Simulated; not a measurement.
# Optical response of a layer of CaH2O2 (model structure), part 2 of 2

Wanted: the polarisability per area and the absorbance of a CaH2O2 (model structure) sheet. The structure is a model built here, which may or may not match a known phase.

DFT, PBE, plane-wave PAW, default files, scalar-relativistic, independent-particle optical response without local fields.

So far: Starting point; Relaxation.

## Step 3: Ground state and bands

First the ground state: is it a metal or has it a gap?

This step: DFT, PBE, plane-wave PAW, default files, scalar-relativistic, ground state.

The cell differs from the one that the last finished run ended in (c 32.502 → 19.200 Å).

input.yaml reads:

```yaml
crystal:
  lattice:
    - [3.6294924128, -0.0001074754, 0.0]
    - [1.8146531353, 3.143286367, 0.0]
    - [0.0, 0.0, 19.2]
  atoms:
    - { symbol: Ca, position: [0.3333, 0.3333, 0.5] }
    - { symbol: O, position: [-3.89582e-05, -3.89582e-05, 0.5590301059] }
    - { symbol: O, position: [0.6666389582, 0.6666389582, 0.4409698941] }
    - { symbol: H, position: [0.9999637569, 0.9999637569, 0.6093774166] }
    - { symbol: H, position: [0.6666362431, 0.6666362431, 0.3906225834] }
kpoints:
  mp_grid: { grid: [8, 8, 1] }
  band_path:
    path:
      - [0.0, 0.0, 0.0]
      - [0.33334473, -0.33334473, 0.0]
      - [0.66665527, 0.33334473, 0.0]
      - [0.5, 0.5, 0.0]
      - [0.0, 0.0, 0.0]
    npoints: 15
scf:
  occupations: { method: fermi_dirac, width: 0.05 }
  n_extra_bands: 9
hamiltonian:
  xc: pbe
  pseudopotentials: { kind: paw }
output:
  forces: true
  stress: true
  populations: true
  write_bands: true
  write_density: true
  write_potential: true
  elf: true
  volumetric_format: npy
```

Command:

```
$ dft run input.yaml --threads 4 --pin off --max-ram 8192MiB --backend cpu --events-out ev --progress --plain --runs-dir out
```

Numbers of over 12 decimals in the logs are rounded to 6 here.

The program printed:

```text
[...]
Crystal: 5 atoms, lattice volume = 219.048 Å³
Basis set: ecut = 420 eV, 4205 PW (Γ), exchange–correlation on 50×50×270 points (8 copies of the dense FFT grid, shifted against one another)
Bands: 21, of which v1, the nominal top of the filled ones, is band 12 counted from 1 (11 counted from 0)
Symmetry: 4 space group operations
[...]
k-points: 21 of 64
[...]
SCF iter   1: F=—  HF=-2987.860542 eV  |F-HF|=—  |Δ(HF+E_count)|=         —  Δρ=1.33e-3  dr2=3.91e-3  ethr=1.77e-3  ⟨swp⟩=10.1  Hψ=3291  notcnv=0  defer=5
[...]
SCF iter   7: F=-2987.861198 eV  HF=-2987.861198 eV  |F-HF|=7.75e-9  |Δ(HF+E_count)|=   6.28e-8  Δρ=2.35e-6  dr2=1.32e-8  ethr=4.17e-10  ⟨swp⟩=16.5  Hψ=3391  notcnv=0
SCF 1 converged in 7 iterations: F = -2987.861198 eV  dr2 = 1.32e-8
[...]
NSCF: frozen V_eff on 61 k-points
WARN: The output density's exchange-correlation potential varies sharply where the density is thin. Do not read a vacuum level from v_tot or v_xc, or from such a field of the output density. On a cell that repeats whose density bears no net charge and no dipole along the vacuum's axis use v_es (v_loc + v_h of the components); under efield.dipole_correction with no amplitude use v_es + v_field, which holds any externa [...]
SCF converged after 7 iterations
Free energy (F): -2987.861198 eV
[...]
Internal energy: -2987.861198 eV  (E = F + TS)
E sigma→0 (E₀):  -2987.861198 eV
Fermi energy:    -1.129498 eV
[...]
--- Forces (eV/Å), atoms counted from 1 ---
  atom   1  Ca     0.00000000     0.00000000     0.00000000
  atom   2  O     -0.00001126    -0.00000650    -0.00124000
  atom   3  O      0.00001126     0.00000650     0.00124000
  atom   4  H     -0.00000415    -0.00000240     0.00073032
  atom   5  H      0.00000415     0.00000240    -0.00073032
  max |Σ_I F_I| component: 0.00e0 eV/Å
--- Stress (GPa, compression-positive) ---
        0.011231       0.000469      -0.000033
        0.000469       0.010690      -0.000019
       -0.000033      -0.000019      -0.000377
  P = ⅓ Tr σ = 0.0072 GPa (0.072 kbar)
--- Band table (eV; the first three rows and the last of 21) ---
  k-point 0: bands = [... 8 lower, -3.9610, -3.9609, -3.0220, -3.0219, 0.6939, 1.0729, 2.0808, 2.9445, ... 5 higher]
  k-point 1: bands = [... 8 lower, -3.9214, -3.9112, -3.2875, -3.0832, 0.9926, 1.2710, 2.3303, 3.1609, ... 5 higher]
  k-point 2: bands = [... 8 lower, -3.8777, -3.8259, -3.7944, -3.2261, 1.7519, 1.8839, 3.0549, 3.8198, ... 5 higher]
  k-point 20: bands = [... 8 lower, -4.5014, -3.8142, -3.6833, -3.4270, 3.5715, 4.0021, 4.0261, 4.4333, ... 5 higher]
--- Löwdin populations: 5 sites ---
  site symbol       q [e]
     0     Ca      8.2925
     1      O      7.0574
     2      O      7.0574
     3      H      0.6234
     4      H      0.6234
  spilling = 0.014415 (of n_electrons = 24.000000)
```

Wall time 2.4 s (4 threads of Intel Xeon Platinum 8375C at 2.90GHz (Ice Lake), shared host); peak memory 0.64 GiB; 8.6 s of CPU time.

Reading the cycles: dr2 is the Hartree energy of the density residual (eV), the measure of convergence; HF is the Harris–Foulkes estimate of the energy, which meets the free energy F at convergence.

Numbers from this step:

```
free energy                  : -2987.8612 eV
Fermi energy                 : -1.129 eV
gap by band count            : 3.716 eV
electrons                    : 24
symmetry operations          : 4
gap on the k-mesh            : 3.716 eV
gap on the path              : 3.716 eV
least direct gap on the path : 3.716 eV
```

There is a gap, 3.72 eV on the path, so no carriers' term is needed.

The electronic bands at the labelled points (eV, zero at the Fermi level; v1 is the highest filled band, c1 the lowest empty one):

```
point     v4     v3     v2     v1    c1    c2    c3    c4
    Γ  -2.83  -2.83  -1.89  -1.89  1.82  2.20  3.21  4.07
    X  -3.06  -2.92  -2.92  -2.27  5.43  5.54  5.54  6.37
   A1  -3.06  -2.92  -2.92  -2.27  5.43  5.54  5.54  6.37
    Y  -3.37  -2.69  -2.55  -2.30  4.70  5.13  5.16  5.56
    Γ  -2.83  -2.83  -1.89  -1.89  1.82  2.20  3.21  4.07
```

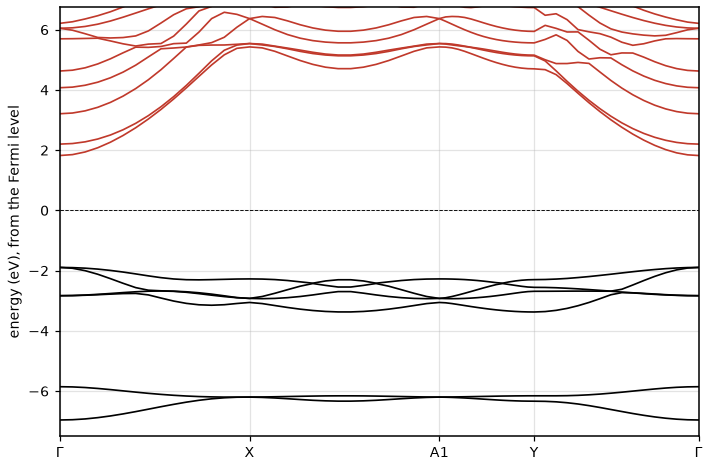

Electronic bands along the path; lines of filled and empty bands in two colours.

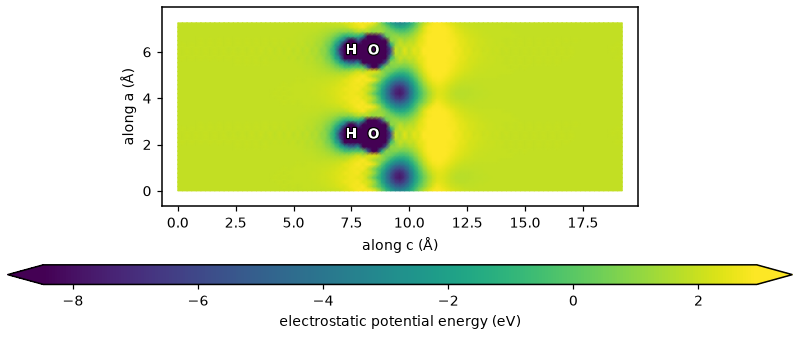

Electrostatic potential energy in the ca plane at fractional y = 0.667, with atoms of O and H within 0.2 Å of it. With pseudopotentials it is smooth inside the atoms' cores, unlike the true potential.

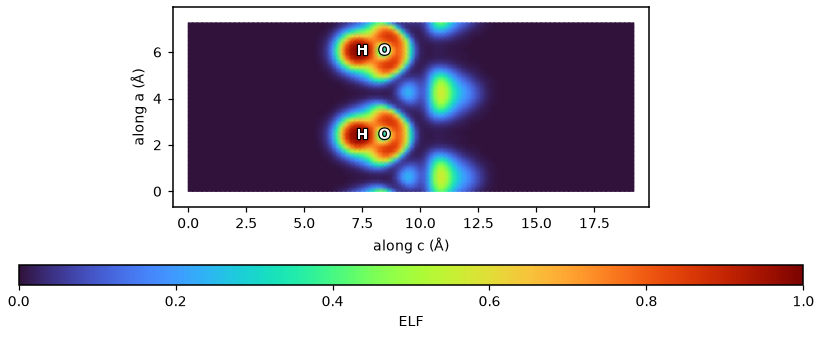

ELF in the ca plane at fractional y = 0.667, with atoms of O and H within 0.2 Å of it. It is the smooth field of the valence electrons, not physical close to the nuclei.

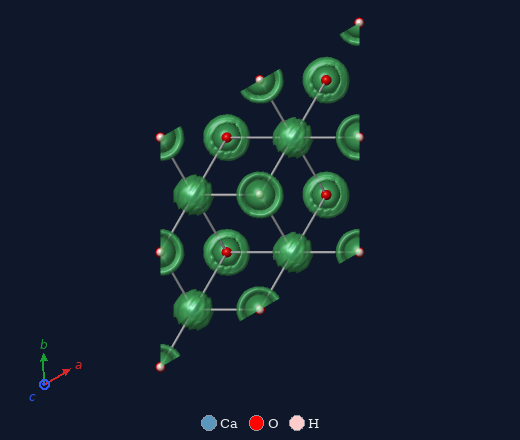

Surface of ELF = 0.85. 2×2×1 cells are drawn.

## Step 4: Spectrum

With the density converged, the vertical transitions are summed over the zone.

This step: DFT, PBE, plane-wave PAW, default files, scalar-relativistic, independent-particle optical response without local fields.

input.yaml, the sections that differ from step 3:

```yaml
kpoints:
  mp_grid: { grid: [8, 8, 1] }
scf:
  occupations: { method: fixed }
output:
  optics:
    e_range: [0, 15]
    de: 0.05
    sigma: 0.05
    nscf_kmesh: { grid: [12, 12, 1] }
    bands: { spectra_wanted_up_to: 15 }
# crystal, hamiltonian: as in step 3
```

The program printed:

```text
[...]
Crystal: 5 atoms, lattice volume = 219.048 Å³
Basis set: ecut = 420 eV, 4205 PW (Γ)
Bands: 17, of which v1, the nominal top of the filled ones, is band 12 counted from 1 (11 counted from 0)
Symmetry: 4 space group operations
[...]
k-points: 21 of 64
[...]
SCF iter   1: F=—  HF=-2987.861240 eV  |F-HF|=—  |Δ(HF+E_count)|=         —  Δρ=1.32e-3  dr2=3.78e-3  ethr=1.77e-3  ⟨swp⟩=5.7  Hψ=1823  notcnv=0  defer=52
[...]
SCF iter  10: F=-2987.861409 eV  HF=-2987.861409 eV  |F-HF|=4.09e-12  |Δ(HF+E_count)|=  1.00e-11  Δρ=1.07e-8  dr2=1.17e-13  ethr=1.00e-12  ⟨swp⟩=3.0  Hψ=730  notcnv=0
SCF 1 converged in 10 iterations: F = -2987.861409 eV  dr2 = 1.17e-13
[...]
output.optics: what the bands over the 53 summed would add to eps1, eps2 and the energy-loss function is held between a lower and an upper bound (9 Lanczos steps). eps1, eps2 and their loss function (loss_summed_bands) are given on every row as the summed bands alone make them. Along an axis, on a row where the two bounds hold the loss function to about 1 % of the greater of itself and 0.5 % of |1/eps|, its cell (loss_completed) is given, with the completed eps1 and eps2 that it is formed of (a cell that is left empty reads nan in the table and null in the record). The two bounds hold it so along every axis on all 301 rows up to 15.000 eV. [rest of the remark cut]
SCF converged after 10 iterations
Free energy (F): -2987.861409 eV
[...]
Internal energy: -2987.861409 eV  (E = F + TS)
E sigma→0 (E₀):  -2987.861409 eV
Fermi energy:    -3.021825 eV
[...]
--- Band table (eV; the first three rows and the last of 21) ---
  k-point 0: bands = [... 8 lower, -3.9610, -3.9608, -3.0220, -3.0218, 0.6940, 1.0733, 2.0184, 2.9104, ... 1 higher]
  k-point 1: bands = [... 8 lower, -3.9214, -3.9111, -3.2874, -3.0832, 0.9925, 1.2715, 2.2674, 3.1274, ... 1 higher]
  k-point 2: bands = [... 8 lower, -3.8776, -3.8258, -3.7943, -3.2261, 1.7517, 1.8845, 2.9916, 3.7889, ... 1 higher]
  k-point 20: bands = [... 8 lower, -4.5013, -3.8142, -3.6832, -3.4270, 3.5717, 4.0029, 4.0269, 4.4334, ... 1 higher]
```

Wall time 15 s (4 threads); peak memory 1.2 GiB; 57 s of CPU time.

Numbers from this step:

| Property | Result |
| --- | --- |
| static polarisability along x | 0.6842 Å |
| onset (0.5 % absorbance, or the direct gap if higher) | 3.719 eV |
| strongest absorbance peak | 10.74 eV |
| peak absorbance | 10.75 % |
| least direct gap on the mesh | 3.716 eV |
| bands summed | 53 |
| spectra valid up to | 20.32 eV |
| program's estimate of the k-sum error in Im epsilon | 0.06 % |
| electrons in the f-sum | 11.76 |

The absorbance of the free sheet, E ∥ x or y has structure finer than the step of the table below, so its rows give means over 1 eV, whole bins alone (the curve runs from 0 to 15 eV). Peaks (eV: height): 7.3: 5.85, 7.9: 5.68, 10.2: 10.7, 10.8: 10.7, 11.8: 5.37, 13.2: 4.37, 14.3: 5.81.

The absorbance of the free sheet, E ∥ x or y by photon energy; means over each step:

```
photon energy (eV)  absorbance of the free sheet, E ∥ x or y (%)
                 3                                             0
                 4                                         0.605
                 5                                         0.769
                 6                                         0.882
                 7                                          3.17
                 8                                          4.67
                 9                                          3.84
                10                                          7.22
                11                                          5.86
                12                                          3.77
                13                                          3.33
                14                                          4.19
```

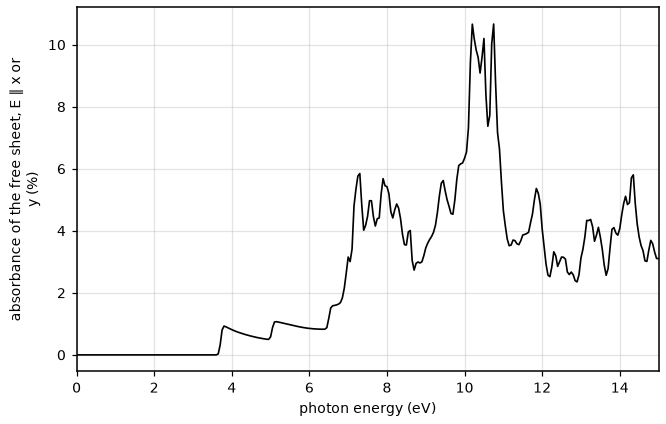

Absorbance of the free sheet, E ∥ x or y against photon energy.

The Im polarisability per area, E ∥ x or y has structure finer than the step of the table below, so its rows give means over 1 eV, whole bins alone (the curve runs from 0 to 15 eV). Peaks (eV: height): 7.3: 1.34, 7.9: 1.20, 10.2: 1.84, 10.8: 1.75, 11.8: 0.752, 13.2: 0.541, 14.3: 0.675.

Im polarisability per area, E ∥ x or y against photon energy; means over each step:

```csv
photon energy (eV),"Im polarisability per area, E ∥ x or y (Å)"
3,0
4,0.236
5,0.241
6,0.234
7,0.730
8,0.966
9,0.696
10,1.22
11,0.910
12,0.516
13,0.416
14,0.490
```

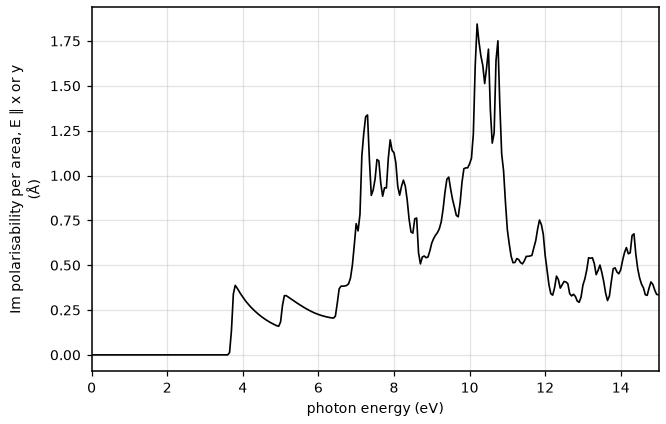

Im polarisability per area, E ∥ x or y, plotted against photon energy.

The Re polarisability per area, E ∥ x or y by photon energy:

```
photon energy (eV)  Re polarisability per area, E ∥ x or y (Å)
                 0                                       0.684
                 1                                       0.694
                 2                                       0.727
                 3                                       0.811
                 4                                       0.829
                 5                                       0.955
                 6                                       0.882
                 7                                        1.36
                 8                                       0.486
                 9                                       0.661
                10                                       0.747
                11                                      -0.652
                12                                      -0.368
                13                                       0.136
                14                                      0.0973
                15                                     -0.0944
```

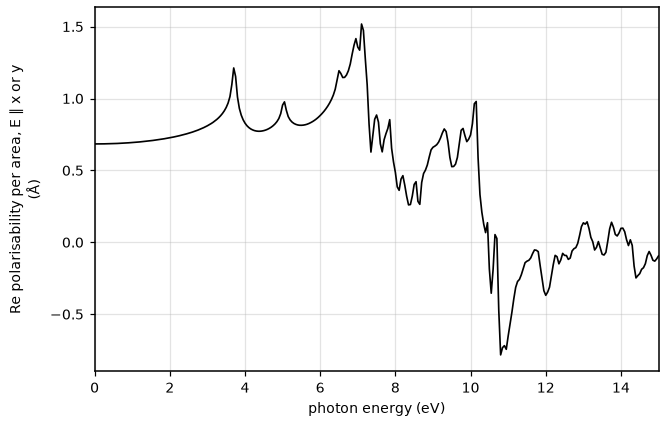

Re polarisability per area, E ∥ x or y against photon energy.

## Step 5: Static response with local fields

A static field by perturbation theory: the induced potential is included, and the Born charges come with it.

This step: DFT, PBE, plane-wave PAW, default files, scalar-relativistic, static field response by perturbation theory with local fields.

Edit input.yaml of step 4 so:

```diff
@@ -11,2 +11,3 @@
     - { symbol: H, position: [0.6666362431, 0.6666362431, 0.3906225834] }
+  periodic: [true, true, false]
 kpoints:
@@ -18,8 +19,2 @@
   pseudopotentials: { kind: paw }
-output:
-  optics:
-    e_range: [0, 15]
-    de: 0.05
-    sigma: 0.05
-    nscf_kmesh: { grid: [12, 12, 1] }
-    bands: { spectra_wanted_up_to: 15 }
+dielectric: {}
```

The program printed:

```text
[...]
Warning: crystal.symmetry: narrowed to the stabiliser of the run's FFT grids — unitary ops 4 → 2. A dielectric: run reduces its k-points by its symmetry operations and, unless it solves one direction alone, fills in the field directions that it does not solve by them, which is exact only for operations that map its FFT grids onto themselves: under any other, a row that it fills in would bear another direction's share of the grids' error, or an atom's Born charges a like atom's. Excluded: 2 operations. The run can therefore solve more perturbations, solve them on more k-points, or both, and cost more. [rest of the remark cut]
[...]
Crystal: 5 atoms, lattice volume = 367.363 Å³
Basis set: ecut = 420 eV, 7091 PW (Γ), exchange–correlation on 50×50×432 points (8 copies of the dense FFT grid, shifted against one another)
Bands: 17, of which v1, the nominal top of the filled ones, is band 12 counted from 1 (11 counted from 0)
Symmetry: 4 space group operations
k-points: 34 of 64 (irreducible under 1 space group operation, time reversal used)
[...]
SCF iter   1: F=—  HF=-2987.860517 eV  |F-HF|=—  |Δ(HF+E_count)|=         —  Δρ=9.74e-4  dr2=3.62e-3  ethr=1.77e-3  ⟨swp⟩=7.1  Hψ=3192  notcnv=0  defer=113
[...]
SCF iter   8: F=-2987.861250 eV  HF=-2987.861250 eV  |F-HF|=1.46e-11  |Δ(HF+E_count)|=  6.38e-10  Δρ=2.21e-7  dr2=9.61e-11  ethr=1.00e-12  ⟨swp⟩=16.1  Hψ=4713  notcnv=0
SCF 1 converged in 8 iterations: F = -2987.861250 eV  dr2 = 9.61e-11
[...]
DFPT response loops at Γ: preconditioner auto → none (the input reference at scf.mixing.eps_inf says where Resta's filter doesn't serve); β = 0.50; Broyden in place of MSR1
SCF converged after 8 iterations
Free energy (F): -2987.861250 eV
[...]
Internal energy: -2987.861250 eV  (E = F + TS)
E sigma→0 (E₀):  -2987.861250 eV
Fermi energy:    -4.922784 eV
[...]
--- Band table (eV; the first three rows and the last of 34) ---
  k-point 0: bands = [... 8 lower, -5.8620, -5.8618, -4.9229, -4.9228, -1.2042 (-1.2042°), -0.8356 (-0.8356°), 0.2192, 0.2734, ... 1 higher]
  k-point 1: bands = [... 8 lower, -5.8223, -5.8120, -5.1884, -4.9841, -0.9050 (-0.9050°), -0.6365 (-0.6365°), 0.4641, 0.5064, ... 1 higher]
  k-point 2: bands = [... 8 lower, -5.7785, -5.7268, -5.6953, -5.1270, -0.1453 (-0.1453°), -0.0218 (-0.0218°), 1.1838, 1.2089, ... 1 higher]
  k-point 33: bands = [... 8 lower, -6.4021, -5.7150, -5.5841, -5.3278, 1.6708, 2.1017 (2.1017°), 2.1250 (2.1251°), 2.5326, ... 1 higher]
  ° read free of the cell's end (the report's vacuum.weakly_bound_levels)
--- Dielectric response (ions clamped): 2 representative field directions + reference, on 34 of 64 k-points (Σ response iterations 16) ---
  ε∞ (high-frequency dielectric tensor):
        1.254859    -0.000002    -0.000001
       -0.000002     1.254861    -0.000001
       -0.000001    -0.000000     1.100851
  α∞ (the layer's polarisability for a field applied outside it; Å, Gaussian; ε∞ is over the cell's 32.200 Å):
        0.653053    -0.000006    -0.000002
       -0.000006     0.653059    -0.000001
       -0.000002    -0.000001     0.258421
  Born effective charges Z* (e; rows j = field, columns β = displacement):
    site 0:
         2.40636   -0.00002   -0.00002
        -0.00002    2.40639   -0.00001
        -0.00002   -0.00001    0.78212
    site 1:
        -1.50789    0.00001    0.00002
         0.00001   -1.50790    0.00001
         0.00001    0.00001   -0.42871
    site 2:
        -1.50789    0.00001    0.00002
         0.00001   -1.50790    0.00001
         0.00001    0.00001   -0.42871
    site 3:
         0.30471    0.00001   -0.00001
         0.00001    0.30470   -0.00001
        -0.00000   -0.00000    0.03765
    site 4:
         0.30471    0.00001   -0.00001
         0.00001    0.30470   -0.00001
        -0.00000   -0.00000    0.03765
  Z* charge neutrality: 2.241e-5 e pre-enforcement
  k-mesh period / interband length: 29.0 Å / 1.07 Å = 27.15 at k = (0.0000, 0.0000, 0.0000), direct gap 3.719 eV — 14 or more, which is no proof of convergence; an axis of the mesh has one division: compare the results on two meshes, or along an axis of vacuum in a longer cell
```

The job ended after 18 s (4 threads; peak memory 1.2 GiB; 66 s of CPU time).

Read-outs, printed or worked out from the files:

| Item | Value |
| --- | --- |
| static polarisability along x | 0.6531 Å |

Polarisability per area with local fields (Å):

```
0.6531 0.0000 0.0000
0.0000 0.6531 0.0000
0.0000 0.0000 0.2584
```

Diagonal elements. Born, by row:

```
atom  Z*xx (e)  Z*yy (e)  Z*zz (e)
 Ca1     2.406     2.406     0.782
  O2    -1.508    -1.508    -0.429
  O3    -1.508    -1.508    -0.429
  H4     0.305     0.305     0.038
  H5     0.305     0.305     0.038
```

The principal values of the polarisability per area with local fields are 0.2584, 0.6531 and 0.6531 Å.

## Step 6: Results

```
gap on the path                                                   : 3.72 eV
least direct gap on the path                                      : 3.72 eV
static polarisability along x                                     : 0.684 Å
onset (0.5 % absorbance, or the direct gap if higher)             : 3.72 eV
strongest absorbance peak                                         : 10.7 eV
peak absorbance                                                   : 10.7 %
static polarisability along x (static response with local fields) : 0.653 Å
```

At this level (PBE, independent particles) the CaH2O2 sheet has a static in-plane polarisability of 0.68 Å (0.65 Å with local fields) and absorbs 0.0 % of green light at normal incidence. The gap on the path is direct, 3.72 eV. In the base run the highest peak of the absorbance is 10.7 % of normally incident light, at 10.74 eV (E ∥ x, up to 15 eV). With local fields and the functional's kernel the static response is 0.653 against 0.684 for independent particles (-5 %). In the base spectrum excitons and phonon-assisted transitions are missing, and so are local fields; PBE gaps are as a rule too small, which pulls the onset down and the polarisability up. In the base run ε includes the program's bounded estimate of what the bands above those summed add. In the base run the cell is 19.2 Å high, and the in-plane polarisability is (ε − 1) times that height over 4π; a run in another cell uses its own height.

[Logs are printed without paths, hosts, clocks, repeated set-up lines and the standing remarks that a program may print on its own settings, such as how far it seeks lower states.]

[Hosts, paths, dates, database ids (printed as entryN), source tags and the programs' standing remarks are cut or masked in the printed files.]
